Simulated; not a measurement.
# Work function of Ni(111): what the settings cost and change

Aim: the work function of Ni(111) across levels of theory at one geometry.

Program: an electronic-structure code. Level of theory: plane-wave DFT, PBE, built-in PAW, in the first sound run; inputs show where later runs differ. Results are calculated unless marked as measured.

Experimental background.

“Anisotropic work function of elemental crystals” (2019, arxiv:1902.07811) quotes from earlier work for Ni (clean (111) face, a compiled value): work function (clean (111) face, a compiled value) 5.36 eV.

## 1. The structure

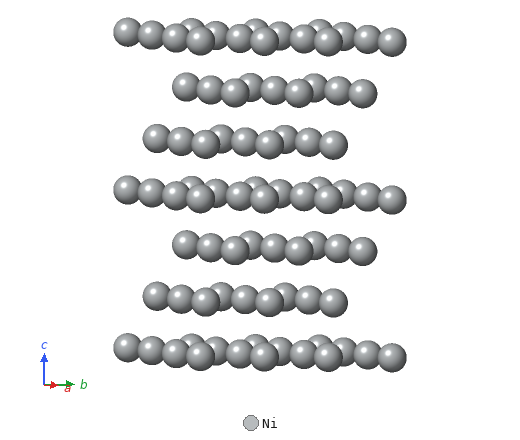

Start, viewed from the side, with the c axis up; nickel light grey. 3×3×1 cells are drawn. Some periodic images of atoms are drawn too.

The cell holds 7 atoms: 7 Ni. Its edges and angles: a = 2.489 Å, b = 2.489 Å, c = 30.194 Å, α = 90.0°, β = 90.0°, γ = 60.0°. Vacuum lies along c.

Structure file:

```cif
data_structure
_symmetry_space_group_name_H-M 'P 1'
_symmetry_Int_Tables_number 1
_cell_length_a 2.4890
_cell_length_b 2.4890
_cell_length_c 30.1936
_cell_angle_alpha 90.000
_cell_angle_beta 90.000
_cell_angle_gamma 60.000
_cell_volume 161.99
loop_
_atom_site_label
_atom_site_type_symbol
_atom_site_fract_x
_atom_site_fract_y
_atom_site_fract_z
_atom_site_occupancy
Ni1 Ni 0.00000 0.00000 0.29808 1
Ni2 Ni 0.33333 0.33333 0.36538 1
Ni3 Ni 0.66667 0.66667 0.43269 1
Ni4 Ni 0.00000 0.00000 0.50000 1
Ni5 Ni 0.33333 0.33333 0.56731 1
Ni6 Ni 0.66667 0.66667 0.63462 1
Ni7 Ni 0.00000 0.00000 0.70192 1
```

## 2. Slab, setting PBE, built-in PAW (420 eV)

A work function rests on the faint tail of the density, so the SCF threshold is tight. PBE on the default files comes first; the next runs keep the geometry and change functional or files, each at the cutoff that its files recommend; a relaxation and, for heavy metals, spin-orbit coupling close the ladder.

input.yaml

```yaml
crystal:
  lattice:
    - [2.4890158698, 0.0, 0.0]
    - [1.2445079349, 2.1555509736, 0.0]
    - [0.0, 0.0, 30.1936376853]
  atoms:
    - { symbol: Ni, position: [0.0, 0.0, 0.2980760415], spin: 0.7 }
    - { symbol: Ni, position: [0.3333333333, 0.3333333333, 0.3653840277], spin: 0.7 }
    - { symbol: Ni, position: [0.6666666667, 0.6666666667, 0.4326920138], spin: 0.7 }
    - { symbol: Ni, position: [0.0, 0.0, 0.5], spin: 0.7 }
    - { symbol: Ni, position: [0.3333333333, 0.3333333333, 0.5673079862], spin: 0.7 }
    - { symbol: Ni, position: [0.6666666667, 0.6666666667, 0.6346159723], spin: 0.7 }
    - { symbol: Ni, position: [0.0, 0.0, 0.7019239585], spin: 0.7 }
magnetization:
  spin_polarized: true
kpoints:
  mp_grid: { grid: [19, 19, 1] }
hamiltonian:
  xc: pbe
scf:
  occupations: { method: fermi_dirac, width: 0.1 }
  convergence: { dr2_threshold: 1.0e-09 }
efield:
  axis: 3
  dipole_correction: true
  ramp_position: 0.97
  ramp_width: 0.06
output:
  write_potential: true
  write_density: true
  volumetric_format: npy
  elf: true
```

Command:

```console
$ dft run input.yaml --threads 4 --pin off --max-ram 6144MiB --backend cpu --events-out ev --progress --plain --runs-dir out
```

Numbers of over 12 decimals in the logs are rounded to 6 here.

The program printed:

```text
Engine: dft, aarch64-unknown-linux-gnu
Pseudopotentials: kind: paw
Pseudopotential: Ni, paw, valence charge 18, recommended cutoff 420 eV (normal), Ni.paw
Functional definition: PBE
  parameter kappa = 0.804
  parameter beta = 0.066725
  exchange = pbe_x(kappa = kappa, mu = beta*pi^2/3)
  correlation = pbe_c(beta = beta)
Crystal: 7 atoms, lattice volume = 161.995 Å³
Basis set: ecut = 420 eV, 3035 PW (Γ)
Bands: 79, of which v1, the nominal top of the filled ones, is band 63 counted from 1 (62 counted from 0)
Symmetry: 6 space group operations
k-points: 40 of 361 (time reversal used)
Non-local potential: Ni, projectors of the file, l = 0: 3, l = 1: 2, l = 2: 3, l = 3: 1
PAW form: soft (Blöchl's): semilocal exchange-correlation on the pseudo side does not see the compensation charge
PAW one-centre angular grid: Ni, 590 points (default); XC on 64 Gauss nodes
Initial density: superposition of atomic densities (neutral atoms: chi_scale 0, normalization atom)
Starting moments: Σ|m| = 4.9 μB on 7 of 7 sites
Initial wavefunctions: pseudopotential atomic-orbital guess
Functional: x = pbe(κ = 0.804, μ = 0.219515), c = pbe(β = 0.066725)
SCF iter   1: F=—  HF=-40870.897075 eV  |F-HF|=—  |Δ(HF+E_count)|=         —  Δρ=4.77e-2 (↑1.64e-2 ↓4.77e-2)  dr2=5.12e0  dr2_m=1.16e0  M=5.770 μB ∫|m|=6.104 μB  β_m=1.00  ethr=3.10e-3  p=0.000 e·Å  D=3.49e-13 V/Å  ΔV_dip=-0.00 eV  dr2_dipole=2.57e-7  V_vac-E_F(+/−)=7.28/7.28 eV  ⟨swp⟩=9.3  Hψ=29410  notcnv=0  defer=165
Mixer restart at iter 1: flushing history
efield: sawtooth ramp at fractional position 0.9700 (set: `efield.ramp_position`, or a place that a band, a saddle search or an elastic batch's reference lends), width 0.0600; the density the first Hamiltonian is built on has a dipole p = 0.000 e·Å; the dipole correction subtracts the counter field D = 3.49e-13 V/Å, which shifts the + side's vacuum level by -0.00 eV against the − side's; the planar-averaged density in the ramp window peaks in size at 1.4e-5 e/Å³
preconditioner: auto → LDOS  [metal: Δε(μ)=0.004 eV  Ē_g=7.719 eV  σ=0.100 eV  W_gap=0.01  n_scr=24 (ndim 8)  ℏωp=24.4 eV  f_vac=0.492  D(μ)=12.09/eV (n_scr^D=160)]
spin=Collinear: LDOS preconditioning applied to the charge; magnetization (m = ρ↑ − ρ↓) channel mixes plain (no charge-response kernel on spin).
SCF iter   2: F=—  HF=-40871.207485 eV  |F-HF|=—  |Δ(HF+E_count)|=   3.10e-1  Δρ=1.31e-2 (↑1.19e-2 ↓1.31e-2)  dr2=6.51e-1  dr2_m=1.47e-2  M=5.430 μB ∫|m|=6.033 μB  β_m=0.30  ethr=3.10e-3  p=-0.000 e·Å  D=-4.75e-6 V/Å  ΔV_dip=0.00 eV  dr2_dipole=1.39e-7  V_vac-E_F(+/−)=6.42/6.42 eV  ⟨swp⟩=2.3  Hψ=10422  notcnv=0  defer=286
density mixer auto → msr1: a metal under ldos (density of states about μ 3.60 of a free-electron gas's, 24 screened modes)
SCF iter   3: F=—  HF=-40873.499434 eV  |F-HF|=—  |Δ(HF+E_count)|=    2.29e0  Δρ=9.36e-3 (↑5.54e-3 ↓9.36e-3)  dr2=1.95e-1  dr2_m=1.94e-2  M=5.296 μB ∫|m|=5.904 μB  β_m=0.51  ethr=5.17e-4  p=-0.000 e·Å  D=-2.96e-6 V/Å  ΔV_dip=0.00 eV  dr2_dipole=1.63e-8  V_vac-E_F(+/−)=6.03/6.03 eV  ⟨swp⟩=2.6  Hψ=10143  notcnv=0  defer=280
SCF iter   4: F=—  HF=-40876.247537 eV  |F-HF|=—  |Δ(HF+E_count)|=    2.75e0  Δρ=1.21e-2 (↑4.43e-3 ↓1.21e-2)  dr2=2.42e-1  dr2_m=3.62e-2  M=4.904 μB ∫|m|=5.548 μB  β_m=0.71  ethr=1.55e-4  p=-0.000 e·Å  D=-5.02e-6 V/Å  ΔV_dip=0.00 eV  dr2_dipole=3.81e-8  V_vac-E_F(+/−)=5.46/5.46 eV  ⟨swp⟩=2.8  Hψ=12688  notcnv=0  defer=280
SCF iter   5: F=—  HF=-40876.891092 eV  |F-HF|=—  |Δ(HF+E_count)|=   6.44e-1  Δρ=6.56e-3 (↑3.54e-3 ↓6.56e-3)  dr2=1.03e-1  dr2_m=7.00e-3  M=4.658 μB ∫|m|=5.304 μB  β_m=0.82  ethr=1.55e-4  p=0.000 e·Å  D=1.96e-6 V/Å  ΔV_dip=-0.00 eV  dr2_dipole=4.20e-9  V_vac-E_F(+/−)=5.23/5.23 eV  ⟨swp⟩=2.4  Hψ=11215  notcnv=0  defer=292
SCF iter   6: F=—  HF=-40876.964088 eV  |F-HF|=—  |Δ(HF+E_count)|=   7.30e-2  Δρ=5.22e-3 (↑4.33e-3 ↓5.22e-3)  dr2=8.70e-2  dr2_m=1.26e-3  M=4.598 μB ∫|m|=5.251 μB  β_m=0.67  ethr=8.19e-5  p=-0.000 e·Å  D=-7.03e-6 V/Å  ΔV_dip=0.00 eV  dr2_dipole=1.47e-7  V_vac-E_F(+/−)=5.14/5.14 eV  ⟨swp⟩=2.5  Hψ=13049  notcnv=0  defer=317
SCF iter   7: F=—  HF=-40876.939251 eV  |F-HF|=—  |Δ(HF+E_count)|=   2.48e-2  Δρ=2.10e-3 (↑7.15e-4 ↓2.10e-3)  dr2=8.39e-3  dr2_m=1.00e-3  M=4.568 μB ∫|m|=5.227 μB  β_m=0.60  ethr=6.90e-5  p=0.000 e·Å  D=9.25e-7 V/Å  ΔV_dip=-0.00 eV  dr2_dipole=7.70e-9  V_vac-E_F(+/−)=5.14/5.14 eV  ⟨swp⟩=2.3  Hψ=10992  notcnv=0  defer=317
SCF iter   8: F=—  HF=-40876.940213 eV  |F-HF|=—  |Δ(HF+E_count)|=   9.61e-4  Δρ=3.15e-4 (↑3.15e-4 ↓2.93e-4)  dr2=9.61e-5  dr2_m=1.16e-4  M=4.553 μB ∫|m|=5.216 μB  β_m=0.77  ethr=6.66e-6  p=-0.000 e·Å  D=-1.79e-7 V/Å  ΔV_dip=0.00 eV  dr2_dipole=9.93e-12  V_vac-E_F(+/−)=5.09/5.09 eV  ⟨swp⟩=2.8  Hψ=10858  notcnv=0  defer=317
SCF iter   9: F=—  HF=-40876.940315 eV  |F-HF|=—  |Δ(HF+E_count)|=   1.02e-4  Δρ=2.31e-4 (↑1.27e-4 ↓2.31e-4)  dr2=2.09e-4  dr2_m=8.85e-6  M=4.553 μB ∫|m|=5.219 μB  β_m=0.68  ethr=7.62e-8  p=0.000 e·Å  D=4.57e-7 V/Å  ΔV_dip=-0.00 eV  dr2_dipole=3.67e-9  V_vac-E_F(+/−)=5.08/5.08 eV  ⟨swp⟩=2.8  Hψ=13404  notcnv=0  defer=317
SCF iter  10: F=—  HF=-40876.940275 eV  |F-HF|=—  |Δ(HF+E_count)|=   3.97e-5  Δρ=1.72e-4 (↑1.15e-4 ↓1.72e-4)  dr2=7.76e-5  dr2_m=5.00e-6  M=4.552 μB ∫|m|=5.219 μB  β_m=0.58  ethr=7.62e-8  p=-0.000 e·Å  D=-6.27e-7 V/Å  ΔV_dip=0.00 eV  dr2_dipole=1.72e-9  V_vac-E_F(+/−)=5.07/5.07 eV  ⟨swp⟩=2.2  Hψ=11005  notcnv=0  defer=317
SCF iter  11: F=—  HF=-40876.940273 eV  |F-HF|=—  |Δ(HF+E_count)|=   2.61e-6  Δρ=3.32e-5 (↑3.32e-5 ↓2.49e-5)  dr2=2.71e-6  dr2_m=6.78e-7  M=4.552 μB ∫|m|=5.219 μB  β_m=0.53  ethr=6.16e-8  p=0.000 e·Å  D=1.78e-7 V/Å  ΔV_dip=-0.00 eV  dr2_dipole=1.37e-10  V_vac-E_F(+/−)=5.07/5.07 eV  ⟨swp⟩=2.0  Hψ=9204  notcnv=0  defer=317
SCF iter  12: F=—  HF=-40876.940272 eV  |F-HF|=—  |Δ(HF+E_count)|=   4.49e-7  Δρ=2.48e-5 (↑7.98e-6 ↓2.48e-5)  dr2=7.23e-7  dr2_m=2.30e-7  M=4.552 μB ∫|m|=5.220 μB  β_m=0.63  ethr=2.15e-9  p=-0.000 e·Å  D=-2.58e-7 V/Å  ΔV_dip=0.00 eV  dr2_dipole=1.54e-10  V_vac-E_F(+/−)=5.07/5.07 eV  ⟨swp⟩=3.1  Hψ=11920  notcnv=0  defer=317
SCF iter  13: F=—  HF=-40876.940273 eV  |F-HF|=—  |Δ(HF+E_count)|=   7.31e-7  Δρ=6.08e-6 (↑3.43e-6 ↓6.08e-6)  dr2=3.13e-8  dr2_m=2.50e-8  M=4.552 μB ∫|m|=5.220 μB  β_m=0.82  ethr=5.74e-10  p=0.000 e·Å  D=4.30e-7 V/Å  ΔV_dip=-0.00 eV  dr2_dipole=3.56e-10  V_vac-E_F(+/−)=5.07/5.07 eV  ⟨swp⟩=2.0  Hψ=9484  notcnv=0  defer=317
SCF iter  14: F=—  HF=-40876.940273 eV  |F-HF|=—  |Δ(HF+E_count)|=   6.31e-8  Δρ=5.31e-6 (↑4.29e-6 ↓5.31e-6)  dr2=9.69e-8  dr2_m=3.76e-9  M=4.552 μB ∫|m|=5.220 μB  β_m=0.82  ethr=2.48e-11  p=-0.000 e·Å  D=-1.37e-6 V/Å  ΔV_dip=0.00 eV  dr2_dipole=7.01e-9  V_vac-E_F(+/−)=5.07/5.07 eV  ⟨swp⟩=3.0  Hψ=13564  notcnv=0  defer=317
SCF iter  15: F=—  HF=-40876.940273 eV  |F-HF|=—  |Δ(HF+E_count)|=   1.04e-8  Δρ=3.39e-6 (↑3.15e-6 ↓3.39e-6)  dr2=4.72e-8  dr2_m=1.45e-9  M=4.552 μB ∫|m|=5.220 μB  β_m=0.64  ethr=2.48e-11  p=0.000 e·Å  D=7.67e-7 V/Å  ΔV_dip=-0.00 eV  dr2_dipole=2.98e-9  V_vac-E_F(+/−)=5.07/5.07 eV  ⟨swp⟩=2.4  Hψ=11618  notcnv=0  defer=317
SCF iter  16: F=—  HF=-40876.940273 eV  |F-HF|=—  |Δ(HF+E_count)|=   1.08e-8  Δρ=2.33e-6 (↑9.32e-7 ↓2.33e-6)  dr2=9.62e-9  dr2_m=1.22e-9  M=4.552 μB ∫|m|=5.220 μB  β_m=0.67  ethr=2.48e-11  p=0.000 e·Å  D=1.59e-7 V/Å  ΔV_dip=-0.00 eV  dr2_dipole=5.24e-10  V_vac-E_F(+/−)=5.07/5.07 eV  ⟨swp⟩=2.2  Hψ=10110  notcnv=0  defer=317
SCF iter  17: F=—  HF=-40876.940273 eV  |F-HF|=—  |Δ(HF+E_count)|=  5.17e-10  Δρ=1.16e-6 (↑3.70e-7 ↓1.16e-6)  dr2=2.24e-9  dr2_m=3.50e-10  M=4.552 μB ∫|m|=5.220 μB  β_m=0.64  ethr=7.64e-12  p=-0.000 e·Å  D=-4.61e-8 V/Å  ΔV_dip=0.00 eV  dr2_dipole=3.08e-11  V_vac-E_F(+/−)=5.07/5.07 eV  ⟨swp⟩=2.1  Hψ=9066  notcnv=0  defer=317
SCF iter  18: F=—  HF=-40876.940273 eV  |F-HF|=—  |Δ(HF+E_count)|=  1.09e-10  Δρ=3.48e-7 (↑1.63e-7 ↓3.48e-7)  dr2=1.46e-10  dr2_m=5.62e-11  M=4.552 μB ∫|m|=5.220 μB  β_m=0.72  ethr=1.77e-12  p=0.000 e·Å  D=3.94e-10 V/Å  ΔV_dip=-0.00 eV  dr2_dipole=8.19e-12  V_vac-E_F(+/−)=5.07/5.07 eV  ⟨swp⟩=2.2  Hψ=9639  notcnv=0  defer=317
SCF iter  19: F=-40876.940273 eV  HF=-40876.940273 eV  |F-HF|=2.04e-10  |Δ(HF+E_count)|=  3.86e-10  Δρ=2.99e-7 (↑1.01e-7 ↓2.99e-7)  dr2=6.43e-10  dr2_m=1.83e-11  M=4.552 μB ∫|m|=5.220 μB  ethr=1.00e-12  p=-0.000 e·Å  D=-1.22e-8 V/Å  ΔV_dip=0.00 eV  dr2_dipole=2.36e-10  V_vac-E_F(+/−)=5.07/5.07 eV  ⟨swp⟩=11.1  Hψ=23519  notcnv=0
SCF 1 converged in 19 iterations: F = -40876.940273 eV  dr2 = 6.43e-10
  greatest PAW one-centre occupation: 1.001 electrons in one spin orbital (limit 2), on the Ni atom at site 0 (counted from 0), in its partial waves of l = 1
WARN: The output density's exchange-correlation potential varies sharply where the density is thin. Do not read a vacuum level from v_tot or v_xc, or from such a field of the output density. On a cell that repeats whose density bears no net charge and no dipole along the vacuum's axis use v_es (v_loc + v_h of the components); under efield.dipole_correction with no amplitude use v_es + v_field, which holds any externa [...]
SCF converged after 19 iterations
Magnetization: 4.5524 μB (65.2762 up, 60.7238 down)
Absolute magnetization: 5.2258 μB (∫|ρ↑−ρ↓|, with the PAW one-centre terms)
Spin contamination: 0.0627 ħ² per cell (⟨S²⟩ above its minimum at these occupations)
Per-site moments (μB) at R_I (Å): [(0.710581, 1.026719), (0.708836, 1.026719), (0.667855, 1.026719), (0.658789, 1.026719), (0.667854, 1.026719), (0.708835, 1.026719), (0.710579, 1.026719)]
Free energy (F): -40876.940273 eV
Harris-Foulkes:  -40876.940273 eV  (|F-HF|=2.04e-10)
Internal energy: -40876.543264 eV  (E = F + TS)
E sigma→0 (E₀):  -40876.741768 eV
Entropy (-TS):   -0.397009 eV (-56.716 meV/atom)
Fermi energy:    5.908391 eV
Dipole field:    D = -0.000023 V/Å  (p = -0.000021 e·Å, saw-weighted, corrected)
Work function:   Φ+ = 5.0661 eV   Φ− = 5.0654 eV
Levels:          The Fermi level and band energies are counted from a zero that moves with the ramp; work functions are not
--- Per-component energies (eV) ---
  E_band       = -3524.293146
  E_kinetic    = 1971.975387
  E_local      = -406233.592542  (includes V_loc(G=0)·N_el)
  E_nonlocal   = 4454.390563
  E_hartree    = 200363.821498
  E_xc         = -590.489990
  E_vxc        = -761.146527  (∫ρ·V_xc dr)
  E_paw        = -11411.955126  (= ΣΔE_a)
  E_vpaw       = -3683.569645  (= ΣTr[D̂ρ^β])
  E_aug_tail   = 0.003804  (compensation charges beyond the density's cutoff)
  E_efield     = 0.000000  (sawtooth field / dipole correction)
  E_vefield    = 0.000000  (∫n·V_field dr)
  E_ewald      = 170569.303144
  E_smearing   = -0.397009  (= −TS)
  E_closure    = -0.000000  (closes the sum)
  Σ components = -40876.940273   (vs F -40876.940273, Δ=0.00e0)
--- Band table (eV; the first three rows and the last of 80) ---
  k-point 0 ↑: bands = [... 59 lower, 4.6671, 4.6671, 4.8393, 4.8393, 5.0643, 5.0643, 5.2175, 5.2175, ... 12 higher]
  k-point 1 ↑: bands = [... 59 lower, 4.6918, 4.7034, 4.8448, 4.8844, 4.9426, 5.0014, 5.0657, 5.2186, ... 12 higher]
  k-point 2 ↑: bands = [... 59 lower, 4.5902, 4.6537, 4.7172, 4.8146, 4.8576, 5.0689, 5.1743, 5.2216, ... 12 higher]
  k-point 39 ↓: bands = [... 59 lower, 5.9713, 6.0067, 6.0122, 6.0774, 10.0212, 10.2886, 10.7171, 11.1758, ... 12 higher]
```

Wall time 2.9 min (4 threads of Arm Neoverse N1, shared host); peak memory 1.3 GiB; 8.7 min of CPU time.

Numbers from this step:

* energy at zero smearing: -40876.7418 eV
* total moment: 4.552 μB
* site moments: 0.7106, 0.7088, 0.6679, 0.6588, 0.6679, 0.7088, 0.7106 μB
* work function, upper face: 5.066 eV

Running mean over 2.032 Å of the planar mean; the ramp of the sawtooth is left out. Table of electron's electrostatic potential energy less the Fermi level by z:

```
z (Å)  electron's electrostatic potential energy less the Fermi level (eV)
    4                                                                 5.07
    5                                                                 5.06
    6                                                                 5.02
    7                                                                 4.38
    8                                                                -3.19
    9                                                                -10.1
   10                                                                -10.3
   11                                                                -10.4
   12                                                                -10.4
   13                                                                -10.4
   14                                                                -10.4
   15                                                                -10.4
   16                                                                -10.4
   17                                                                -10.4
   18                                                                -10.4
   19                                                                -10.4
   20                                                                -10.3
   21                                                                -10.2
   22                                                                -5.52
   23                                                                 3.90
   24                                                                 4.98
   25                                                                 5.06
   26                                                                 5.07
```

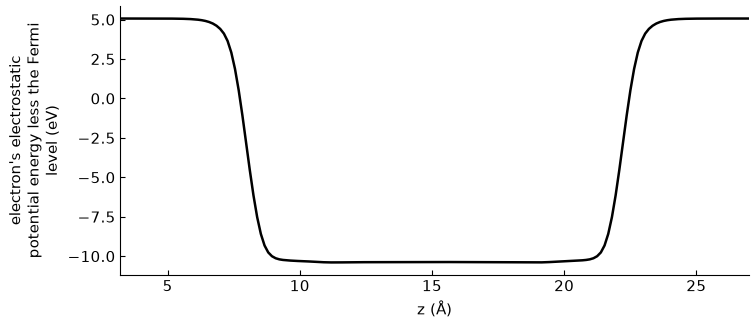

Electron's electrostatic potential energy less the Fermi level against z.

Site moment by atom:

```
atom  site moment (μB)
 Ni1             0.711
 Ni2             0.709
 Ni3             0.668
 Ni4             0.659
 Ni5             0.668
 Ni6             0.709
 Ni7             0.711
```

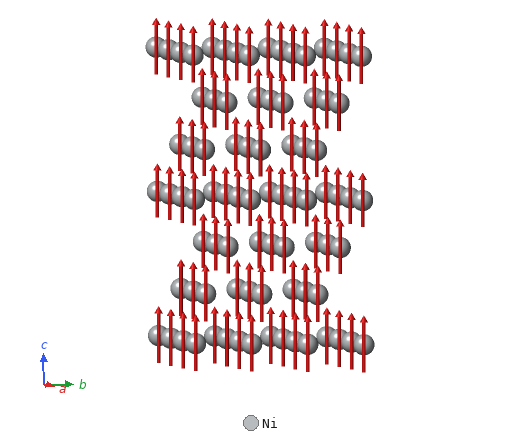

Site moment as arrows, the longest 0.711 μB. Up and down stand for the sign. Arrows give size and sign along the axis of quantisation, drawn up and down the page. 3×3×1 cells are drawn. Some periodic images of atoms are drawn too.

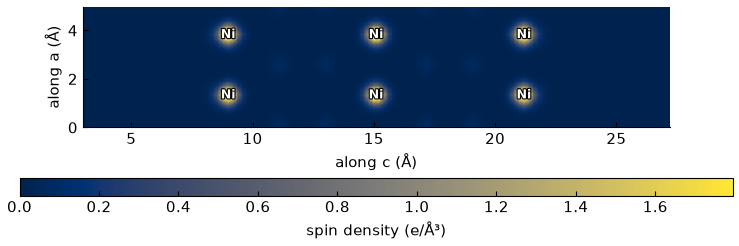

Spin density in the ca plane at fractional y = 0.000, with atoms of Ni within 0.2 Å of it. The map starts off the cell's origin, so that atoms lie inside it. The far vacuum is left out of the map.

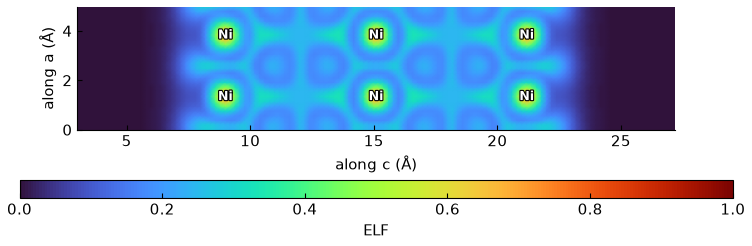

ELF in the ca plane at fractional y = 0.000, with atoms of Ni within 0.2 Å of it. It is the smooth field of the valence electrons, not physical close to the nuclei. The map starts off the cell's origin, so that atoms lie inside it. The far vacuum is left out of the map.

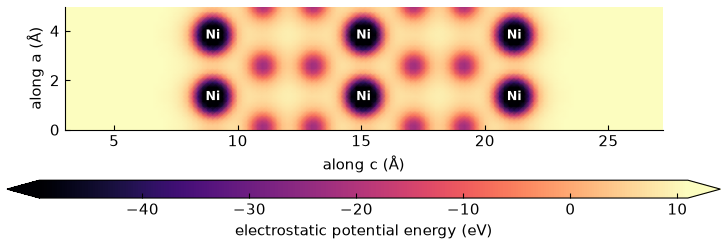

Electrostatic potential energy in the ca plane at fractional y = 0.000, with atoms of Ni within 0.2 Å of it. With pseudopotentials it is smooth inside the atoms' cores, unlike the true potential. The map starts off the cell's origin, so that atoms lie inside it. The far vacuum is left out of the map.

The work function is 5.066 eV.

## 3. Run

This step: plane-wave DFT, LDA, built-in PAW.

input.yaml, as its differences from that of step 2:

```diff
@@ -18,3 +18,3 @@
 hamiltonian:
-  xc: pbe
+  xc: lda
 scf:
@@ -31,2 +31 @@
   volumetric_format: npy
-  elf: true
```

The program printed:

```text
[...]
Crystal: 7 atoms, lattice volume = 161.995 Å³
Basis set: ecut = 420 eV, 3035 PW (Γ)
Bands: 79, of which v1, the nominal top of the filled ones, is band 63 counted from 1 (62 counted from 0)
Symmetry: 6 space group operations
k-points: 40 of 361 (time reversal used)
[...]
k-point 1 ↑: bands = [... 59 lower, 4.3186, 4.3317, 4.4773, 4.5126, 4.5830, 4.6443, 4.7029, 4.8630, ... 12 higher]
  k-point 2 ↑: bands = [... 59 lower, 4.2187, 4.2882, 4.3432, 4.4537, 4.4882, 4.7057, 4.8138, 4.8662, ... 12 higher]
  k-point 39 ↓: bands = [... 59 lower, 5.5034, 5.5465, 5.5515, 5.6109, 9.6399, 9.9179, 10.3577, 10.8187, ... 12 higher]
[key lines of the parts left out:]
SCF converged after 21 iterations
Magnetization: 4.3428 μB (65.1714 up, 60.8286 down)
Free energy (F): -40411.782783 eV
Fermi energy:    5.478432 eV
Dipole field:    D = -0.000000 V/Å  (p = -0.000000 e·Å, saw-weighted, corrected)
Work function:   Φ+ = 5.4532 eV   Φ− = 5.4532 eV
```

Run time: 3.7 min. Hardware: 4 threads; peak memory 1.3 GiB.

The work function is 5.453 eV, +0.387 eV from the run “PBE, built-in PAW (420 eV)”, at 1.1 times its CPU time.

(Part 1 of 2 ends here.)

[Logs are printed without paths, hosts, clocks, repeated set-up lines and the standing remarks that a program may print on its own settings, such as how far it seeks lower states.]

[Hosts, paths, dates, database ids (printed as entryN), source tags and the programs' standing remarks are cut or masked in the printed files.]

[Maps of the electrostatic potential energy from the program leave out the sawtooth potential of an applied field or a dipole correction, so their vacuum need not be flat; planar profiles and work functions include it.]
